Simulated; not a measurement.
**Run report: Ga2O3, phonon calculation**

Ga2O3 (R-3c, 10 atoms in the cell), computed with DFT PBE, scalar-relativistic, plane waves, PAW, no spin polarisation.

The structure derives from a Materials Project entry. It belongs to a series of runs on one base structure; here: dielectric tensors at the zone centre.

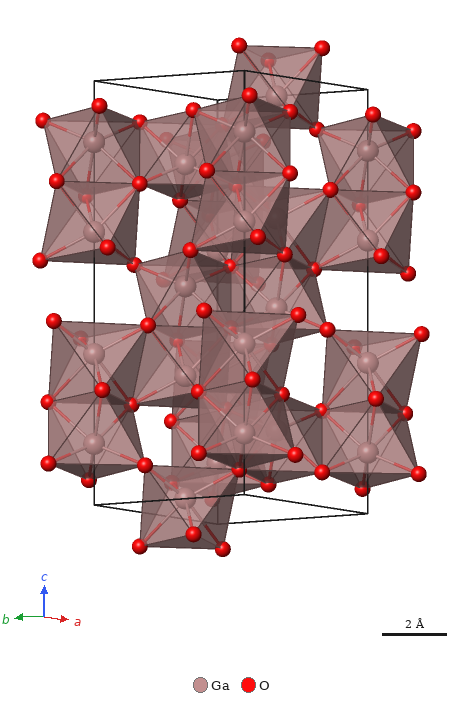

Figure 1. The structure (polyhedral view of the cell 3 times as large as that of the calculation, set on its symmetry axes, seen at an oblique angle; polyhedra are completed across the faces of the cell). An atom can appear more than once, as a periodic image.

Input
```yaml
crystal:
  lattice:
    - [2.5288071889, 1.4600075112, 4.5408731719]
    - [-2.5288071889, 1.4600075112, 4.5408731719]
    - [0.0, -2.9200150225, 4.5408731719]
  atoms:
    - { symbol: Ga, position: [0.8558438243, 0.8558438243, 0.8558438243] }
    - { symbol: Ga, position: [0.6441561757, 0.6441561757, 0.6441561757] }
    - { symbol: Ga, position: [0.1441561757, 0.1441561757, 0.1441561757] }
    - { symbol: Ga, position: [0.3558438243, 0.3558438243, 0.3558438243] }
    - { symbol: O, position: [0.75, 0.4468728988, 0.0531271012] }
    - { symbol: O, position: [0.4468728988, 0.0531271012, 0.75] }
    - { symbol: O, position: [0.0531271012, 0.75, 0.4468728988] }
    - { symbol: O, position: [0.25, 0.5531271012, 0.9468728988] }
    - { symbol: O, position: [0.9468728988, 0.25, 0.5531271012] }
    - { symbol: O, position: [0.5531271012, 0.9468728988, 0.25] }
basis:
  ecutwfc: 420
kpoints:
  mp_grid: { grid: [6, 6, 6] }
hamiltonian:
  xc: pbe
scf:
  occupations: { method: fixed }
output: {}
phonons:
  method: dfpt
  dielectric: true
  rigid_motions: translations
```

Launch command:
```bash
dft run input.yaml --threads 4 --pin off --max-ram 10240MiB --backend cpu --events-out ev --progress --plain --runs-dir out
```

Log
```
Engine: dft, x86_64-unknown-linux-gnu
Pseudopotentials: kind: paw
Pseudopotential: Ga, paw, valence charge 13, recommended cutoff 420 eV (normal), Ga.paw
Pseudopotential: O, paw, valence charge 6, recommended cutoff 420 eV (normal), O.paw
Functional definition: PBE
  parameter kappa = 0.804
  parameter beta = 0.06672455060314922
  exchange = pbe_x(kappa = kappa, mu = beta*pi^2/3)
  correlation = pbe_c(beta = beta)
Crystal: 10 atoms, lattice volume = 100.592 Å³
Basis set: ecut = 420 eV, 1929 PW (Γ), exchange–correlation on 80×80×80 points (8 copies of the dense FFT grid, shifted against one another)
Bands: 54, of which v1, the nominal top of the filled ones, is band 44 counted from 1 (43 counted from 0)
Symmetry: 12 space group operations
k-points: 112 of 216 (irreducible under 1 space group operation, time reversal used)
Non-local potential: Ga, projectors of the file, l = 0: 2, l = 1: 2, l = 2: 3, l = 3: 1
Non-local potential: O, projectors of the file, l = 0: 2, l = 1: 2, l = 2: 1
PAW form: soft (Blöchl's): semilocal exchange-correlation on the pseudo side does not see the compensation charge
PAW one-centre angular grid: Ga, 590 points (default); XC on 64 Gauss nodes
PAW one-centre angular grid: O, 110 points (default); XC on 64 Gauss nodes
Initial density: superposition of atomic densities (neutral atoms: chi_scale 0, normalization atom), corrected by the library's trained network
Initial wavefunctions: pseudopotential atomic-orbital guess
Functional: x = pbe(κ = 0.804, μ = 0.2195149727645171), c = pbe(β = 0.06672455060314922)
SCF iter   1: F=—  HF=-18539.813429 eV  |F-HF|=—  |Δ(HF+E_count)|=         —  Δρ=1.06e-3  dr2=2.76e-4  ethr=1.77e-3  ⟨swp⟩=5.0  Hψ=18785  notcnv=0  defer=874
preconditioner: auto → Resta (q_TF=auto, 2.668 Å⁻¹)  ε∞=4.8  [insulator: Δε(μ)=2.397 eV  Ē_g=17.821 eV  n_scr=26 (ndim 8)  ℏωp=34.7 eV  f_vac=0.017  ε∞_Penn≈4.8]
SCF iter   2: F=—  HF=-18539.813746 eV  |F-HF|=—  |Δ(HF+E_count)|=   3.16e-4  Δρ=5.80e-4  dr2=7.63e-5  ethr=3.14e-7  ⟨swp⟩=2.7  Hψ=12992  notcnv=0  defer=896
SCF iter   3: F=—  HF=-18539.814183 eV  |F-HF|=—  |Δ(HF+E_count)|=   4.37e-4  Δρ=1.75e-4  dr2=1.44e-5  ethr=8.67e-8  ⟨swp⟩=2.0  Hψ=10464  notcnv=0  defer=799
SCF iter   4: F=—  HF=-18539.814189 eV  |F-HF|=—  |Δ(HF+E_count)|=   6.76e-6  Δρ=4.58e-5  dr2=1.04e-6  ethr=1.64e-8  ⟨swp⟩=2.0  Hψ=9790  notcnv=0  defer=541
SCF iter   5: F=—  HF=-18539.814193 eV  |F-HF|=—  |Δ(HF+E_count)|=   3.44e-6  Δρ=1.34e-5  dr2=1.17e-7  ethr=1.18e-9  ⟨swp⟩=2.0  Hψ=10461  notcnv=0  defer=523
SCF iter   6: F=—  HF=-18539.814193 eV  |F-HF|=—  |Δ(HF+E_count)|=   2.97e-7  Δρ=6.87e-6  dr2=3.67e-8  ethr=1.33e-10  ⟨swp⟩=2.0  Hψ=10462  notcnv=0  defer=523
SCF iter   7: F=—  HF=-18539.814193 eV  |F-HF|=—  |Δ(HF+E_count)|=   1.79e-8  Δρ=1.64e-6  dr2=2.81e-9  ethr=4.17e-11  ⟨swp⟩=2.0  Hψ=10462  notcnv=0  defer=523
SCF iter   8: F=—  HF=-18539.814193 eV  |F-HF|=—  |Δ(HF+E_count)|=   2.04e-9  Δρ=4.18e-7  dr2=2.14e-10  ethr=3.20e-12  ⟨swp⟩=2.3  Hψ=10503  notcnv=0  defer=523
SCF iter   9: F=-18539.814193 eV  HF=-18539.814193 eV  |F-HF|=3.64e-12  |Δ(HF+E_count)|=  4.37e-11  Δρ=1.20e-7  dr2=1.11e-11  ethr=1.00e-12  ⟨swp⟩=13.2  Hψ=36036  notcnv=0
SCF 1 converged in 9 iterations: F = -18539.814193 eV  dr2 = 1.11e-11
  greatest PAW one-centre occupation: 0.998 electrons in one spin orbital (limit 2), on the Ga atom at site 2 (counted from 0), in its partial waves of l = 2
NSCF: frozen V_eff on 6 k-points
DFPT response loops at Γ: preconditioner auto → Resta (q_TF=auto, 2.668 Å⁻¹)  ε∞=5.0 (no band partly filled); β = 1.00, the filter's whole step (`scf.mixing.beta` (0.50) is not read by the response loops at its default; to damp them type it under 1.00, their step now; it binds the ground state too); Broyden in place of MSR1
── the response to a field inside a basis, on 6×6×6 k-points: an SCF that follows is theirs, and a resumed run solves both again ──
Bands: 45, of which v1, the nominal top of the filled ones, is band 44 counted from 1 (43 counted from 0)
k-points: 28 of 216
Initial density: handed on by an earlier stage of this run
Initial wavefunctions: pseudopotential atomic-orbital guess (no wavefunctions were taken with the density)
Eigensolver: Dense (28 Hₖ)
SCF iter   1: F=—  HF=-18539.446789 eV  |F-HF|=—  |Δ(HF+E_count)|=         —  Δρ=7.76e-4  dr2=1.63e-4  ethr=1.00e-1
preconditioner: auto → Resta (q_TF=auto, 2.668 Å⁻¹)  ε∞=6.9  [insulator: Δε(μ)=2.651 eV  Ē_g=14.356 eV  n_scr=26 (ndim 8)  ℏωp=34.7 eV  f_vac=0.018  ε∞_Penn≈6.9]
SCF iter   2: F=—  HF=-18539.446921 eV  |F-HF|=—  |Δ(HF+E_count)|=   1.32e-4  Δρ=4.27e-4  dr2=5.10e-5  ethr=1.85e-7
SCF iter   3: F=—  HF=-18539.446988 eV  |F-HF|=—  |Δ(HF+E_count)|=   6.66e-5  Δρ=9.39e-5  dr2=5.98e-6  ethr=5.79e-8
SCF iter   4: F=—  HF=-18539.446985 eV  |F-HF|=—  |Δ(HF+E_count)|=   3.23e-6  Δρ=2.77e-5  dr2=5.29e-7  ethr=6.79e-9
SCF iter   5: F=—  HF=-18539.446985 eV  |F-HF|=—  |Δ(HF+E_count)|=   7.20e-7  Δρ=1.18e-5  dr2=1.46e-7  ethr=6.02e-10
SCF iter   6: F=-18539.446985 eV  HF=-18539.446985 eV  |F-HF|=1.03e-9  |Δ(HF+E_count)|=   1.49e-8  Δρ=3.15e-6  dr2=1.34e-8  ethr=1.66e-10
SCF 1 converged in 6 iterations: F = -18539.446985 eV  dr2 = 1.34e-8
  greatest PAW one-centre occupation: 0.997 electrons in one spin orbital (limit 2), on the Ga atom at site 3 (counted from 0), in its partial waves of l = 2
DFPT response loops at Γ: preconditioner auto → Resta (q_TF=auto, 2.668 Å⁻¹)  ε∞=4.8 (no band partly filled); β = 1.00, the filter's whole step (`scf.mixing.beta` (0.50) is not read by the response loops at its default; to damp them type it under 1.00, their step now; it binds the ground state too); Broyden in place of MSR1
SCF converged after 9 iterations
Free energy (F): -18539.814193 eV
Harris-Foulkes:  -18539.814193 eV  (|F-HF|=3.64e-12)
Internal energy: -18539.814193 eV  (E = F + TS)
E sigma→0 (E₀):  -18539.814193 eV
Fermi energy:    8.596940 eV
--- Per-component energies (eV) ---
  E_band       = -38.822245
  E_kinetic    = 1517.075299
  E_local      = -8663.593936  (includes V_loc(G=0)·N_el)
  E_nonlocal   = 2022.689707
  E_hartree    = 3902.256622
  E_xc         = -711.188014
  E_vxc        = -788.851340  (∫ρ·V_xc dr)
  E_paw        = -8946.014178  (= ΣΔE_a)
  E_vpaw       = -1930.669562  (= ΣTr[D̂ρ^β])
  E_aug_tail   = 0.014255  (compensation charges beyond the density's cutoff)
  E_ewald      = -7661.053949
  E_smearing   = -0.000000  (= −TS)
  E_closure    = -0.000000  (closes the sum)
  Σ components = -18539.814193   (vs F -18539.814193, Δ=0.00e0)
--- Band table (eV; the first three rows and the last of 112) ---
  k-point 0: bands = ["-10.0740", "-8.2343", "-8.2343", "-8.1989", "-8.1839", "-8.1839", "-4.1439", "-4.1439", "-4.0645", "-4.0645", "-4.0033", "-3.9684", "-3.9303", "-3.9303", "-3.9004", "-3.9004", "-3.8574", "-3.8574", "-3.7886", "-3.7882", "-3.7882", "-3.7872", "-3.5601", "-3.5601", "-3.0044", "-3.0044", "1.5904", "2.2725", "3.5559", "3.5559", "4.5438", "4.7403", "5.1727", "5.1727", "5.4743", "7.6022", "7.6022", "8.0847", "8.0847", "8.2796", "8.2796", "8.2870", "8.3646", "8.3646", "10.9983", "14.9155", "15.1678", "17.1137", "18.4530", "18.4600", "18.4600", "19.3053", "19.5014", "19.5014"]
  k-point 1: bands = ["-9.9565", "-8.3474", "-8.2447", "-8.2390", "-8.1953", "-8.1712", "-4.1290", "-4.1285", "-4.0606", "-4.0572", "-4.0031", "-3.9714", "-3.9252", "-3.9248", "-3.9095", "-3.9038", "-3.8673", "-3.8607", "-3.8026", "-3.7918", "-3.7864", "-3.7318", "-3.5920", "-3.5567", "-3.1065", "-3.0378", "1.7472", "2.2377", "3.1584", "4.0338", "4.2243", "4.9905", "5.3512", "5.7680", "6.0443", "6.8534", "7.4978", "7.6223", "7.8450", "8.0620", "8.0765", "8.1580", "8.4243", "8.5258", "11.8692", "14.8218", "15.4770", "16.7648", "17.5426", "18.2747", "19.1290", "19.2217", "19.9480", "20.0984"]
  k-point 2: bands = ["-9.6283", "-8.6923", "-8.2743", "-8.2617", "-8.2052", "-8.1853", "-4.1048", "-4.0868", "-4.0467", "-4.0387", "-4.0006", "-3.9787", "-3.9414", "-3.9354", "-3.9107", "-3.9068", "-3.8747", "-3.8592", "-3.8243", "-3.7932", "-3.7838", "-3.6860", "-3.5815", "-3.5329", "-3.2964", "-3.1557", "2.0616", "2.5371", "2.6382", "4.0994", "4.7725", "5.4045", "5.4540", "6.1481", "6.5386", "6.6865", "6.9592", "7.0443", "7.6257", "7.6484", "7.9053", "7.9816", "8.4139", "8.5393", "13.3408", "14.7117", "15.3580", "15.9647", "17.5678", "17.9227", "19.0798", "19.7145", "19.9382", "20.2054"]
  k-point 111: bands = ["-9.2474", "-9.2474", "-8.2114", "-8.2114", "-8.2114", "-8.2114", "-4.0700", "-4.0700", "-4.0700", "-4.0700", "-4.0539", "-4.0539", "-3.9417", "-3.9417", "-3.9417", "-3.9417", "-3.8015", "-3.8015", "-3.8015", "-3.8015", "-3.7342", "-3.7342", "-3.3601", "-3.3601", "-3.3601", "-3.3601", "2.5710", "2.5710", "4.2922", "4.2922", "4.8371", "4.8371", "4.8371", "4.8371", "6.2190", "6.2190", "7.1827", "7.1827", "7.1827", "7.1827", "8.3049", "8.3049", "8.3049", "8.3049", "14.0804", "14.0804", "16.0876", "16.0876", "17.7969", "17.7969", "19.8402", "19.8402", "19.8402", "19.8402"]
--- Phonons (Γ-DFPT): 4 representative perturbations + reference, on 112 of 216 k-points (Σ response iterations 16) ---
  k mesh reduced under 1 symmetry operation, with k and −k counted as one. Each operation leaves every solved perturbation unchanged. A smaller set is not considered because the run solves the response to a homogeneous field
  ASR residual: 8.699e-5 → 0.000e0 eV/Å²; symmetrization residual: 3.955e-5 eV/Å²
  ASR residual per site (eV/Å²): 6.55e-5 6.55e-5 6.55e-5 6.55e-5 7.53e-5 8.70e-5 7.53e-5 7.53e-5 7.53e-5 8.70e-5
  Γ frequencies (cm⁻¹): 0.00 0.00 0.00 142.69 199.02 206.94 206.94 220.13 220.13 248.76 267.05 267.05 307.96 307.96 309.02 309.02 318.25 397.54 397.54 429.36 429.36 446.66 498.05 525.13 525.13 525.46 576.35 633.91 633.91 647.56
  ε∞ (high-frequency dielectric tensor):
        4.566179    -0.000000     0.000000
       -0.000000     4.566179     0.000000
        0.000000     0.000000     4.442672
  ε⁰ (static dielectric tensor: ions relaxed, cell fixed):
       14.012464     0.000000     0.000000
        0.000000    14.012464    -0.000000
        0.000000    -0.000000    21.093319
  ε⁰ − ε∞ (ionic part):
        9.446285     0.000000     0.000000
        0.000000     9.446285    -0.000000
        0.000000    -0.000000    16.650647
  softest optical mode at Γ: 142.69 cm⁻¹; the repairs (sum rule, projections) moved no ω² at Γ by more than (4.77 cm⁻¹)²
  Born effective charges Z* (e; rows j = field, columns β = displacement):
    site 0:
         3.34603    0.05560    0.00000
        -0.05560    3.34603    0.00000
        -0.00000    0.00000    3.28404
    site 1:
         3.34603   -0.05560   -0.00000
         0.05560    3.34603    0.00000
         0.00000    0.00000    3.28404
    site 2:
         3.34603    0.05560    0.00000
        -0.05560    3.34603    0.00000
        -0.00000    0.00000    3.28404
    site 3:
         3.34603   -0.05560   -0.00000
         0.05560    3.34603    0.00000
         0.00000    0.00000    3.28404
    site 4:
        -2.17643    0.09397   -0.34920
         0.09397   -2.28494   -0.20161
        -0.49110   -0.28354   -2.18936
    site 5:
        -2.33919    0.00000    0.00000
        -0.00000   -2.12218    0.40323
        -0.00000    0.56708   -2.18936
    site 6:
        -2.17643   -0.09397    0.34920
        -0.09397   -2.28494   -0.20161
         0.49110   -0.28354   -2.18936
    site 7:
        -2.17643    0.09397   -0.34920
         0.09397   -2.28494   -0.20161
        -0.49110   -0.28354   -2.18936
    site 8:
        -2.17643   -0.09397    0.34920
        -0.09397   -2.28494   -0.20161
         0.49110   -0.28354   -2.18936
    site 9:
        -2.33919    0.00000   -0.00000
        -0.00000   -2.12218    0.40323
        -0.00000    0.56708   -2.18936
  Z* charge neutrality: 1.323e-2 e pre-enforcement
  solved inside a basis spanned on kpoints, on 6×6×6 k-points, its susceptibility summed on 10×10×10: ε∞ is read to err by 2.4e-2, Z* by 2.3e-2 e (field_mesh: kpoints solves on kpoints); Z* is corrected for what the basis lacks
  optical modes at Γ without the LO–TO term, one row a degenerate level:
      ω (cm⁻¹)  modes    IR ((D/Å)²/amu)
        142.69      1             0.0000
        199.02      1             0.0000
        206.94      2             0.0005
        220.13      2             0.0000
        248.76      1            45.2949
        267.05      2             0.0000
        307.96      2             0.0000
        309.02      2            51.0084
        318.25      1             0.0000
        397.54      2             0.0000
        429.36      2            64.6555
        446.66      1             0.0000
        498.05      1            13.2340
        525.13      2             1.6960
        525.46      1             0.0000
        576.35      1             0.0000
        633.91      2             0.0000
        647.56      1             0.0000
  optical modes at Γ + LO–TO along q̂ = [1.0000, 0.0000, 0.0000]:
      ω (cm⁻¹)  modes    IR ((D/Å)²/amu)
        142.69      1             0.0000
        199.02      1             0.0000
        206.94      1             0.0003
        206.95      1             0.0000
        220.13      2             0.0000
        248.76      1            45.2949
        267.05      2             0.0000
        307.96      2             0.0000
        309.02      1            25.5042
        318.25      1             0.0000
        357.36      1             1.3366
        397.54      2             0.0000
        429.36      1            32.3278
        446.66      1             0.0000
        498.05      1            13.2340
        522.38      1             0.4352
        525.13      1             0.8480
        525.46      1             0.0000
        576.35      1             0.0000
        633.91      2             0.0000
        647.56      1             0.0000
        653.84      1            56.9085
  optical modes at Γ + LO–TO along q̂ = [0.0000, 1.0000, 0.0000]:
      ω (cm⁻¹)  modes    IR ((D/Å)²/amu)
        142.69      1             0.0000
        199.02      1             0.0000
        206.94      1             0.0003
        206.95      1             0.0000
        220.13      2             0.0000
        248.76      1            45.2949
        267.05      2             0.0000
        307.96      2             0.0000
        309.02      1            25.5042
        318.25      1             0.0000
        357.36      1             1.3366
        397.54      2             0.0000
        429.36      1            32.3278
        446.66      1             0.0000
        498.05      1            13.2340
        522.38      1             0.4352
        525.13      1             0.8480
        525.46      1             0.0000
        576.35      1             0.0000
        633.91      2             0.0000
        647.56      1             0.0000
        653.84      1            56.9085
  optical modes at Γ + LO–TO along q̂ = [0.0000, 0.0000, 1.0000]:
      ω (cm⁻¹)  modes    IR ((D/Å)²/amu)
        142.69      1             0.0000
        199.02      1             0.0000
        206.94      2             0.0005
        220.13      2             0.0000
        267.05      2             0.0000
        307.96      2             0.0000
        309.02      2            51.0084
        318.25      1             0.0000
        397.54      2             0.0000
        420.26      1             7.2754
        429.36      2            64.6555
        446.66      1             0.0000
        525.13      2             1.6960
        525.46      1             0.0000
        576.35      1             0.0000
        633.91      2             0.0000
        642.38      1            51.2534
        647.56      1             0.0000
```

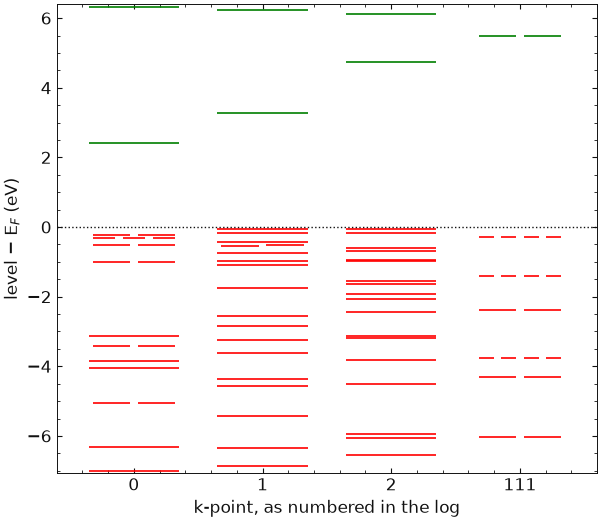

Figure 2. Kohn–Sham levels near the Fermi level (dotted) at the few k-points that the log prints; levels within 0.02 eV of each other stand side by side. Among these points the highest filled and lowest empty levels are 2.46 eV apart; the gap on the full mesh, 2.40 eV, has an edge at a point that isn't printed.

Summary

- outcome: converged
- space group (tolerance 0.01 Å): R-3c (167)
- electrons treated: 88
- free energy: −18539.8142 eV
- Fermi energy: 8.597 eV
- gap on the k-point mesh: 2.40 eV
- ε∞ (xx, yy, zz): 4.57, 4.57, 4.44
- hardware: 4 threads of AMD EPYC (Zen 5), 32 GiB of memory available, shared host
- wall time: 63 s (CPU time 4 min)
- peak memory: 2.8 GiB
